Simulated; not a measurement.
Geometry relaxation of GeH4

- system: GeH4
- method: RKS PBE0-D4/def2-TZVP

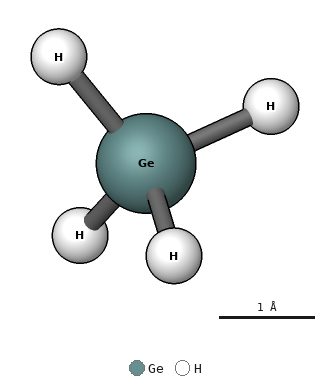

The input geometry (ball-and-stick view, seen at a tilt). Sticks mark near contacts. Bond lengths as drawn: Ge–H 1.53 to 1.54 Å.

### The input
```yaml
crystal:
  periodic: [false, false, false]
  atoms:
    - {symbol: Ge, position_ang: [0.073415, -0.034846, 1.178228]}
    - {symbol: H, position_ang: [0.083865, 1.471010, 0.887080]}
    - {symbol: H, position_ang: [-1.151911, -0.677248, 0.514226]}
    - {symbol: H, position_ang: [0.005442, -0.261883, 2.695002]}
    - {symbol: H, position_ang: [1.351842, -0.675772, 0.623159]}
basis:
  gaussian: {orbitals: def2-TZVP}
hamiltonian: {xc: pbe0, dispersion: d4}
relax: {f_tol: 0.005, max_steps: 200}
```

Run as:
```bash
dft run in.yaml --threads 4 --pin off --events-out ev --progress --plain --max-ram 9574MiB
```

### Output
```
Functional definition: PBE0
  name "PBE0"
  cite "Adamo & Barone, J. Chem. Phys. 110, 6158 (1999) doi:10.1063/1.478522"
  cite "Perdew, Burke & Ernzerhof, Phys. Rev. Lett. 77, 3865 (1996) doi:10.1103/PhysRevLett.77.3865"
  parent pbe
  parameter a = 0.25
  parameter kappa = 0.804
  parameter beta = 0.06672455060314922
  exchange = (1 - a)*pbe_x(kappa = kappa, mu = beta*pi^2/3) + a*exact_x
  correlation = pbe_c(beta = beta)
577 factors; their error is unknown
mean field evaluation 1: about -56575.1726 eV, gradient 1.6e1 eV
mean field evaluation 2: about -56575.3087 eV, gradient 1.4e1 eV
mean field evaluation 4: about -56575.4187 eV, gradient 3.0e-1 eV
mean field evaluation 8: about -56575.6935 eV, gradient 1.7e-4 eV
mean field -56575.69350112 eV, -2079.1183877838 hartree, gradient 2.6e-5 eV, S^2 0.000000; 0 other end points of the search recorded, 0 dependent functions left out
the calculation of the forces begins
reference -56575.69352476 eV, -2079.1183886525 hartree; 18, 18 occupied and 54, 54 virtual orbitals, 577 factors
relax step   1: F+E_penalty+E_count = -56575.72875647 eV  Δ(F+E_penalty+E_count) = +0.000e0 eV  max|allowed force component| = 2.587e-2 eV/Å  Δτ_max = 0.0000 Å  (19 SCF iters, accepted)
these checks for a lower state are left out or cut short: starts, cluster_reference, orbital_swaps, neighbouring_geometries, increment
577 factors; their error is unknown
mean field -56575.69353328 eV, -2079.1183889657 hartree, gradient 5.6e-5 eV, S^2 0.000000; 0 other end points of the search recorded, 0 dependent functions left out
the calculation of the forces begins
reference -56575.69355692 eV, -2079.1183898345 hartree; 18, 18 occupied and 54, 54 virtual orbitals, 577 factors
relax step   2: F+E_penalty+E_count = -56575.72878864 eV  Δ(F+E_penalty+E_count) = -3.217e-5 eV  max|allowed force component| = 4.595e-3 eV/Å  Δτ_max = 0.0021 Å  (16 SCF iters, accepted)
577 factors; their error is unknown
mean field evaluation 16: about -56575.4200 eV, gradient 1.0e-1 eV
mean field -56575.69353328 eV, -2079.1183889657 hartree, gradient 5.6e-5 eV, S^2 0.000000; 1 other end points of the search recorded, 0 dependent functions left out
the calculation of the forces begins
reference -56575.69355692 eV, -2079.1183898345 hartree; 18, 18 occupied and 54, 54 virtual orbitals, 577 factors
Total energy: -56575.72881228 eV, -2079.1196854451 hartree
Atom 0 at     0.072361    -0.035893     1.179756 Å, force    -0.000696    -0.001202     0.001598 eV/Å
Atom 1 at     0.084356     1.469963     0.886538 Å, force    -0.000678     0.003385     0.000307 eV/Å
Atom 2 at    -1.151716    -0.676817     0.512431 Å, force     0.000636    -0.000057     0.002581 eV/Å
Atom 3 at     0.006417    -0.261284     2.696254 Å, force    -0.001001    -0.000219    -0.004595 eV/Å
Atom 4 at     1.351236    -0.674708     0.622716 Å, force     0.001740    -0.001907     0.000109 eV/Å
Dipole moment:    -0.000137    -0.000112     0.000168 e Å
```

### Trajectory as extended XYZ (Å, eV, eV/Å), 2 frames, from step=1 to step=2
```
5
Properties=species:S:1:pos:R:3:forces:R:3 step=1 energy=-56575.72876
Ge    0.0734   -0.0348    1.1782   -0.0157  -0.0181   0.0259
H     0.0839    1.4710    0.8871    0.0028   0.0071  -0.0051
H    -1.1519   -0.6772    0.5142    0.0049   0.0041  -0.0048
H     0.0054   -0.2619    2.6950    0.0043   0.0047  -0.0111
H     1.3518   -0.6758    0.6232    0.0038   0.0023  -0.0049
5
Properties=species:S:1:pos:R:3:forces:R:3 step=2 energy=-56575.72879
Ge    0.0724   -0.0359    1.1798   -0.0007  -0.0012   0.0016
H     0.0844    1.4700    0.8865   -0.0007   0.0034   0.0003
H    -1.1517   -0.6768    0.5124    0.0006  -0.0001   0.0026
H     0.0064   -0.2613    2.6963   -0.0010  -0.0002  -0.0046
H     1.3512   -0.6747    0.6227    0.0017  -0.0019   0.0001
```

### Key numbers

```tsv
quantity	value
outcome	converged
total energy	−56575.7288 eV
mean-field energy	−56575.6936 eV
dispersion energy	−0.0353 eV
SCF solution under orbital rotations	stable
largest force (length of the vector) at the end	0.005 eV/Å
dipole moment	0.00 D
hardware	4 threads of Intel Xeon @ 2.50GHz, 31 GiB of memory available, shared host
wall time	1.1 s (CPU time 3.5 s)
peak memory	0.42 GiB
```
